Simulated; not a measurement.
# Magnetic order in a calculation of EuAgP

EuAgP (space group P6₃/mmc, No. 194). Collinear spins, PBE+U. Red arrows stand for moments up, blue ones for moments down; the arrows' direction in space is only a way to draw them. Other atoms are drawn small. Thin lines mark a cell that repeats in the calculation.

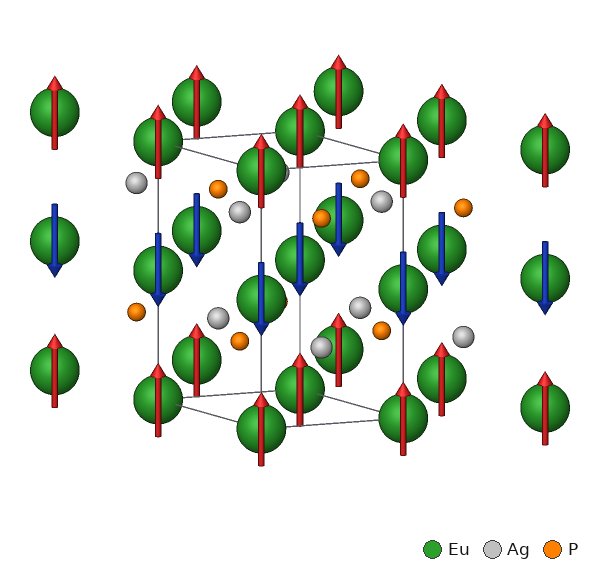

The Eu atoms carry 6.91 μB each, as the program attributes them to the atoms. Counted once each, as many moments point up as down, so the order is antiferromagnetic; the picture shows some atoms more than once. Seen from any one Eu atom, both Eu at 4.03 Å are antiparallel; all six Eu at 4.39 Å are parallel; all twelve Eu at 5.96 Å are antiparallel. One run doesn't tell whether another order has a lower energy.

Run time: 67 s on 4 threads of Arm Neoverse V2, shared host (SCF, PBE+U, spin-polarised, EuAgP, 6 atoms, k-mesh 12×12×6, cutoff 420 eV).
